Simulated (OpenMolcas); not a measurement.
## Multiconfigurational calculation for Ni²⁺

Ni²⁺, among 5 point charges of −2 e at 1.66 Å, trigonal bipyramid (D3h), axial distortion 1.15, whose field is part of the energies. Computed at this level: state-averaged CASSCF, active space 8 electrons in the shell 3d, basis ANO-RCC-VDZP, DKH2 scalar Hamiltonian, spin-orbit coupling by RASSI with atomic mean-field integrals (OpenMolcas).

The input:
```
&GATEWAY
Coord
1

Ni 0.0 0.0 0.0
Basis=ANO-RCC-VDZP
Group=NoSym
NoMove
AngMom=0.0 0.0 0.0
AMFI
XField
5 Angstrom 0
1.660000 0.000000 0.000000 -2.000000
-0.830000 1.437602 0.000000 -2.000000
-0.830000 -1.437602 0.000000 -2.000000
0.000000 0.000000 1.909000 -2.000000
0.000000 0.000000 -1.909000 -2.000000
&SEWARD
&RASSCF
FileOrb=start.orb
Symmetry=1
Spin=3
nActEl=8 0 0
Inactive=9
Ras2=5
CIRoot=10 10 1
SDav=10
CIMx=300
Iter=120 100
PrWF=0.3
OrbListing=Nothing
MaxOrb=0
SupSym
1
10 10 11 12 13 14 23 24 25 26 27
>>> COPY $Project.JobIph JOB001
&RASSCF
FileOrb=start.orb
Symmetry=1
Spin=1
nActEl=8 0 0
Inactive=9
Ras2=5
CIRoot=15 15 1
SDav=15
CIMx=300
Iter=120 100
PrWF=0.3
OrbListing=Nothing
MaxOrb=0
SupSym
1
10 10 11 12 13 14 23 24 25 26 27
>>> COPY $Project.JobIph JOB002
&RASSI
NrOfJobIphs=2 10 15
1 2 3 4 5 6 7 8 9 10
1 2 3 4 5 6 7 8 9 10 11 12 13 14 15
IphNames
JOB001
JOB002
EJob
SpinOrbit
DIPRint=1.0
SOCoupling=1000.0
Subsets=2
Property=9
'ANGMOM' 1 'ANGMOM' 2 'ANGMOM' 3 'MLTPL  1' 1 'MLTPL  1' 2 'MLTPL  1' 3
'AMFI' 1 'AMFI' 2 'AMFI' 3
SOProperty=3
'ANGMOM' 1 'ANGMOM' 2 'ANGMOM' 3
```

The file start.orb holds starting orbitals from an earlier step. A driver script formed the levels outside the program, from RASSI's spin-orbit matrix and the active-space energies, averaged over the components of each term or state.

Launched with:
```bash
OMP_NUM_THREADS=1 MOLCAS_MEM=1689 MOLCAS_PROJECT=a pymolcas a.inp > a.log  # once for each step of the input, in one work folder
```

Output (extracts):
```
--- SEWARD ---
Basis set label: NI.ANO-RCC...5S4P2D1F.

      Electronic valence basis set:
      ------------------
      Associated Effective Charge  28.000000 au
      Associated Actual Charge     28.000000 au
      Nuclear Model: Point charge

      Shell  nPrim  nBasis  Cartesian Spherical Contaminant
         s      21       5        X
         p      15       4        X
         d      10       2                 X
         f       6       1                 X
                  Relativistic Douglas-Kroll-Hess integrals:
                    - DKH order of Hamiltonian: 2
                    - DKH order of Properties : 0
                  Atomic mean-field integrals
--- RASSCF ---
Wave function specifications:
      -----------------------------

      Number of closed shell electrons          18
      Number of electrons in active shells       8
      Max number of holes in RAS1 space          0
      Max nr of electrons in RAS3 space          0
      Number of inactive orbitals                9
      Number of active orbitals                  5
      Number of secondary orbitals              20
      Spin quantum number                      1.0
      State symmetry                             1
Orbital specifications:
      -----------------------

      Symmetry species                           1
                                                 a
      Frozen orbitals                            0
      Inactive orbitals                          9
      Active orbitals                            5
      RAS1 orbitals                              0
      RAS2 orbitals                              5
      RAS3 orbitals                              0
      Secondary orbitals                        20
      Deleted orbitals                           0
      Number of basis functions                 34
      Number of CSFs                            10
      Number of root(s) required                10
      Iter CI   SX   CI       RASSCF       Energy    max ROT     max BLB   max BLB  Level Ln srch  Step   QN
          iter iter root      energy       change     param      element    value   shift minimum  type update
 Nr of preliminary CI iterations:   1
      Total energies have been shifted. Add                -1000.00 au
        1   1    6    0  -524.14851378    0.00E+00  -9.47E-02   12  25 1  3.42E-01*  0.00   0.00    SX    NO
        2   1    7    0  -524.16604898   -1.75E-02*  7.72E-02    9  22 1  2.78E-01*  0.00   0.00    SX    NO
        3   1    6    0  -524.16693233   -8.83E-04*  7.04E-02    8  21 1 -2.53E-01*  0.00   0.00    SX    NO
        4   1    7    0  -524.17405823   -7.13E-03*  6.95E-02    9  22 1  2.43E-01*  0.00   0.00    SX    NO
        5   1    6    0  -524.17363475    4.23E-04* -2.19E-02    8  21 1 -2.38E-01*  0.00   0.50    LS   YES
        6   1    6    0  -524.21381977   -4.02E-02* -2.31E-02    8  21 1 -8.51E-02*  0.00   1.58    SX   YES
        7   1    6    0  -524.21598434   -2.16E-03*  1.95E-02    9  22 1  7.13E-02*  0.00   0.55    SX   YES
        8   1    6    0  -524.21699880   -1.01E-03*  1.69E-02    8  21 1 -6.08E-02*  0.00   0.54    SX   YES
        9   1    6    0  -524.21772442   -7.26E-04*  1.51E-02    9  22 1  5.37E-02*  0.00   0.53    SX   YES
       10   1    6    0  -524.21813906   -4.15E-04*  1.37E-02    9  22 1 -4.84E-02*  0.00   0.52    SX   YES
        ...
       70   1    6    0  -524.21986542    3.96E-08*  3.40E-03    9  22 1 -1.64E-02*  0.00   0.50    SX   YES
       71   1    5    0  -524.22005067   -1.85E-04* -9.82E-04    9  22 1  6.67E-03*  0.00   0.71    QN   YES
       72   1    4    0  -524.22008729   -3.66E-05* -9.41E-07    8  21 1  1.58E-05   0.00   1.00    QN   YES
       73   1    2    0  -524.22008729   -7.55E-11  -9.23E-08    8  21 1  1.06E-06   0.00   1.04    QN   YES
      Convergence after 73 iterations
       74   1    2    0  -524.22008729   -1.14E-12  -9.23E-08   12  25 1  1.18E-07   0.00   1.04    QN   YES
      Natural orbitals and occupation numbers for root  1
      sym 1:   1.000000   2.000000   1.000000   2.000000   2.000000
      Natural orbitals and occupation numbers for root  2
      sym 1:   2.000000   2.000000   1.000000   2.000000   1.000000
      Natural orbitals and occupation numbers for root  3
      sym 1:   1.716776   1.716776   1.283224   1.283224   2.000000
::    RASSCF root number  1 Total energy:  -1524.26680223
::    RASSCF root number  2 Total energy:  -1524.26680222
::    RASSCF root number  3 Total energy:  -1524.24245188
::    RASSCF root number  4 Total energy:  -1524.24245188
::    RASSCF root number  5 Total energy:  -1524.23976041
::    RASSCF root number  6 Total energy:  -1524.23976041
::    RASSCF root number  7 Total energy:  -1524.23099038
::    RASSCF root number  8 Total energy:  -1524.16023591
::    RASSCF root number  9 Total energy:  -1524.15580882
::    RASSCF root number 10 Total energy:  -1524.15580882
--- RASSCF ---
Wave function specifications:
      -----------------------------

      Number of closed shell electrons          18
      Number of electrons in active shells       8
      Max number of holes in RAS1 space          0
      Max nr of electrons in RAS3 space          0
      Number of inactive orbitals                9
      Number of active orbitals                  5
      Number of secondary orbitals              20
      Spin quantum number                      0.0
      State symmetry                             1
Orbital specifications:
      -----------------------

      Symmetry species                           1
                                                 a
      Frozen orbitals                            0
      Inactive orbitals                          9
      Active orbitals                            5
      RAS1 orbitals                              0
      RAS2 orbitals                              5
      RAS3 orbitals                              0
      Secondary orbitals                        20
      Deleted orbitals                           0
      Number of basis functions                 34
      Number of CSFs                            15
      Number of root(s) required                15
      Iter CI   SX   CI       RASSCF       Energy    max ROT     max BLB   max BLB  Level Ln srch  Step   QN
          iter iter root      energy       change     param      element    value   shift minimum  type update
 Nr of preliminary CI iterations:   1
      Total energies have been shifted. Add                -1000.00 au
        1   1    3    0  -524.13569597    0.00E+00  -3.71E-03   14  27 1 -1.18E-02*  0.00   0.00    SX    NO
        2   1    5    0  -524.13573674   -4.08E-05*  2.92E-03    7  22 1 -1.20E-02*  0.00   0.00    SX    NO
        3   1    5    0  -524.13572970    7.04E-06*  3.21E-03    7  22 1  1.07E-02*  0.00   0.00    SX    NO
        4   1    5    0  -524.13572000    9.70E-06*  3.33E-03    7  22 1 -1.15E-02*  0.00   0.00    SX    NO
        5   1    5    0  -524.13571009    9.91E-06* -2.42E-03    7  22 1  1.20E-02*  0.00   0.49    SX   YES
        6   1    5    0  -524.13580870   -9.86E-05*  7.07E-04    7  22 1 -4.99E-03*  0.00   0.71    QN   YES
        7   1    4    0  -524.13582946   -2.08E-05* -3.89E-06   14  27 1  2.50E-05   0.00   1.01    QN   YES
        8   1    2    0  -524.13582946   -5.89E-10   4.39E-08    9  21 1  4.10E-07   0.00   1.00    QN   YES
      Convergence after  8 iterations
        9   1    2    0  -524.13582946    2.73E-12   4.39E-08    7  22 1  5.83E-08   0.00   1.00    QN   YES
      Natural orbitals and occupation numbers for root  1
      sym 1:   1.057191   1.960747   1.510657   1.960747   1.510657
      Natural orbitals and occupation numbers for root  2
      sym 1:   1.112960   1.887040   1.112960   1.887040   2.000000
      Natural orbitals and occupation numbers for root  3
      sym 1:   2.000000   1.887040   1.112960   1.887040   1.112960
::    RASSCF root number  1 Total energy:  -1524.18837396
::    RASSCF root number  2 Total energy:  -1524.18219215
::    RASSCF root number  3 Total energy:  -1524.18219214
::    RASSCF root number  4 Total energy:  -1524.16906145
::    RASSCF root number  5 Total energy:  -1524.16906145
::    RASSCF root number  6 Total energy:  -1524.14631995
::    RASSCF root number  7 Total energy:  -1524.14631995
::    RASSCF root number  8 Total energy:  -1524.13254538
::    RASSCF root number  9 Total energy:  -1524.13189930
::    RASSCF root number 10 Total energy:  -1524.13189930
::    RASSCF root number 11 Total energy:  -1524.12760388
::    RASSCF root number 12 Total energy:  -1524.12760388
::    RASSCF root number 13 Total energy:  -1524.11844739
::    RASSCF root number 14 Total energy:  -1524.11844739
::    RASSCF root number 15 Total energy:  -1523.96547434
--- RASSI ---
SPIN-FREE ENERGIES:
  (Shifted by EMIN (a.u.) =      -1524.2668022278)

 SF State       Relative EMIN(au)   Rel lowest level(eV)    D:o, cm**(-1)      L_eff

     1             0.0000000000        0.0000000000              0.0000         3.0
     2             0.0000000077        0.0000002101              0.0017         3.0
     3             0.0243503437        0.6626066070           5344.2827         3.0
     4             0.0243503457        0.6626066622           5344.2831         3.0
     5             0.0270418227        0.7358454832           5934.9941         3.0
     6             0.0270418227        0.7358454832           5934.9941         3.0
     7             0.0358118495        0.9744900702           7859.7925         2.9
    11             0.0784282660        2.1341418393          17213.0148         2.2
    12             0.0846100810        2.3023575931          18569.7663         2.3
    13             0.0846100872        2.3023577637          18569.7677         2.3
    14             0.0977407744        2.6596619645          21451.6204         2.0
    15             0.0977407761        2.6596620114          21451.6208         2.0
     8             0.1065663219        2.8998173465          23388.6042         1.2
     9             0.1109934088        3.0202845181          24360.2375         1.0
    10             0.1109934121        3.0202846071          24360.2382         1.0
    16             0.1204822783        3.2784898096          26442.8036         4.0
    17             0.1204822783        3.2784898096          26442.8036         4.0
    18             0.1342568453        3.6533148743          29465.9716         3.9
    19             0.1349029272        3.6708956579          29607.7702         4.0
    20             0.1349029302        3.6708957400          29607.7709         4.0
    21             0.1391983496        3.7877800569          30550.5065         4.0
    22             0.1391983496        3.7877800569          30550.5065         4.0
    23             0.1483548332        4.0369406674          32560.1223         3.8
    24             0.1483548339        4.0369406880          32560.1225         3.8
    25             0.3013278922        8.1995496610          66133.8281         0.2
     Dipole printing threshold changed to   1.00000000E+00

++ Dipole transition strengths (spin-free states):
   -----------------------------------------------
     for osc. strength at least  1.00000000E+00

  ( Max oscillator strength is only    6.3875357770095354E-051 )
--
Eigenvalues of complex Hamiltonian:
   -----------------------------------
  (Shifted by EMIN (a.u.) =      -1524.2668022278)

 SO State       Relative EMIN(au)   Rel lowest level(eV)    D:o, cm**(-1)     J-value

     1            -0.0034551829        0.0000000000              0.0000         2.6
     2            -0.0034551829        0.0000000000              0.0000         2.6
     3            -0.0008382856        0.0712094015            574.3426         3.0
     4            -0.0008382780        0.0712096094            574.3442         3.0
     5             0.0024882491        0.1617290227           1304.4325         2.8
     6             0.0024882492        0.1617290255           1304.4326         2.8
     7             0.0222816030        0.7003336197           5648.5716         1.6
     8             0.0222816030        0.7003336197           5648.5716         1.6
     9             0.0232165556        0.7257749767           5853.7700         2.8
    10             0.0232165559        0.7257749845           5853.7700         2.8
    11             0.0235183431        0.7339870324           5920.0047         3.7
    12             0.0236320674        0.7370816295           5944.9643         3.3
    13             0.0236320691        0.7370816751           5944.9646         3.3
    14             0.0259378792        0.7998259659           6451.0315         3.0
    15             0.0272665141        0.8359799628           6742.6331         1.7
    16             0.0272665141        0.8359799628           6742.6331         1.7
    17             0.0316344243        0.9548368536           7701.2786         1.4
    18             0.0316344246        0.9548368611           7701.2787         1.4
    19             0.0368453412        1.0966331251           8844.9427         2.7
    20             0.0368453414        1.0966331317           8844.9427         2.7
    21             0.0374338999        1.1126486248           8974.1164         2.5
    22             0.0785944094        2.2326831453          18007.8040         2.2
    23             0.0842780139        2.3873419022          19255.2110         1.5
    24             0.0842780198        2.3873420635          19255.2123         1.5
    25             0.0958735156        2.7028715776          21800.1295         1.8
    26             0.0958735171        2.7028716203          21800.1298         1.8
    27             0.1063141159        2.9869747856          24091.5764         1.9
    28             0.1078317944        3.0282729228          24424.6683         1.5
    29             0.1078317947        3.0282729302          24424.6684         1.5
    30             0.1100560442        3.0887978432          24912.8347         1.0
    31             0.1100560445        3.0887978502          24912.8348         1.0
    32             0.1118581816        3.1378364996          25308.3582         1.2
    33             0.1118581847        3.1378365851          25308.3588         1.2
    34             0.1125622379        3.1569948462          25462.8806         1.0
    35             0.1130109373        3.1692045806          25561.3588         0.5
    36             0.1205787672        3.3751357221          27222.3055         1.6
    37             0.1205787672        3.3751357221          27222.3055         1.6
    38             0.1343885542        3.7509191704          30253.2034         3.9
    39             0.1349928421        3.7673626832          30385.8292         3.9
    40             0.1349928452        3.7673627653          30385.8299         3.9
    41             0.1392724830        3.8838176436          31325.1018         2.9
Weights of the five most important spin-orbit-free states for each spin-orbit state.

 SO State  Total energy (au)           Spin-free states, spin, and weights
 -------------------------------------------------------------------------------------------------------
    1        -0.003455       1 1.0  0.4958    2 1.0  0.4958    5 1.0  0.0072    6 1.0  0.0008   21 0.0  0.0003
    2        -0.003455       1 1.0  0.4958    2 1.0  0.4958    6 1.0  0.0072    5 1.0  0.0008   22 0.0  0.0003
    3        -0.000838       1 1.0  0.9713    4 1.0  0.0107    3 1.0  0.0107    6 1.0  0.0032    5 1.0  0.0032
    4        -0.000838       2 1.0  0.9713    3 1.0  0.0107    4 1.0  0.0107    5 1.0  0.0032    6 1.0  0.0032
    5         0.002488       2 1.0  0.4869    1 1.0  0.4869    3 1.0  0.0248   15 0.0  0.0009    7 1.0  0.0004
    6         0.002488       2 1.0  0.4869    1 1.0  0.4869    4 1.0  0.0248   14 0.0  0.0009    7 1.0  0.0004
    7         0.022282       6 1.0  0.4995    5 1.0  0.4995   17 0.0  0.0005   16 0.0  0.0005    4 1.0  0.0000
    8         0.022282       6 1.0  0.4995    5 1.0  0.4995   16 0.0  0.0005   17 0.0  0.0005    4 1.0  0.0000
    9         0.023217       3 1.0  0.4888    4 1.0  0.4888    2 1.0  0.0206    6 1.0  0.0007    5 1.0  0.0007
   10         0.023217       3 1.0  0.4888    4 1.0  0.4888    1 1.0  0.0206    5 1.0  0.0007    6 1.0  0.0007
   11         0.023518       4 1.0  0.4252    3 1.0  0.4252    7 1.0  0.1468   11 0.0  0.0022   18 0.0  0.0004
   12         0.023632       3 1.0  0.8923    7 1.0  0.0815    1 1.0  0.0121    2 1.0  0.0121   15 0.0  0.0014
```

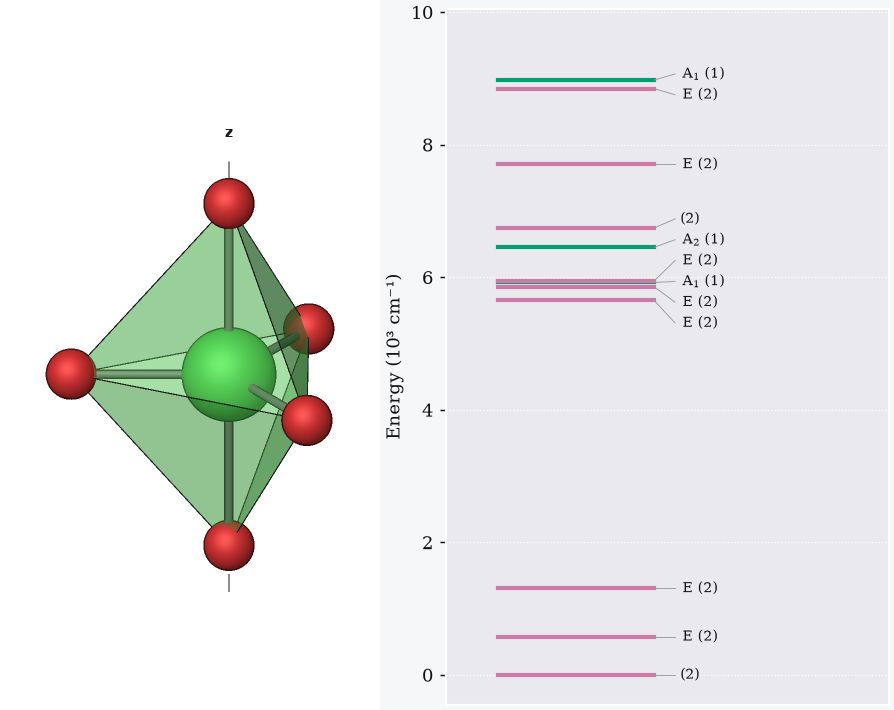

Ni²⁺ (3d⁸) among 5 point charges of −2 e at 1.66 Å, arranged as: trigonal bipyramid (D3h), axial distortion 1.15, with its levels. Labels give the representation in O, Td, D4 or D3 as the site allows (double group for half-integer spin) where it could be assigned and, in brackets, the degeneracy; spin-free states, where drawn, share the zero of the spin-orbit levels. The ground level is doubly degenerate, 100 % from states of spin multiplicity 3. Its principal g values are 0.00, 0.00 and 7.99, easy-axis. The next level lies at 574 cm⁻¹ (E).

Results in brief:

- outcome: converged
- energy of the lowest spin-free term: −1524.26680 hartree
- energy of the lowest spin-orbit level: −1524.27026 hartree
- largest spread among components of a term: 0.0 cm⁻¹
- hardware: 1 thread of Intel Xeon @ 2.50GHz (Skylake/Cascade Lake), 12 GiB of memory available, shared host
- wall time: 18 s

Notes:

Without dynamic correlation the splittings between terms come out too large, often by 20 to 50 %. Caveats: point charges lack covalency, field too small at true ligand charges.
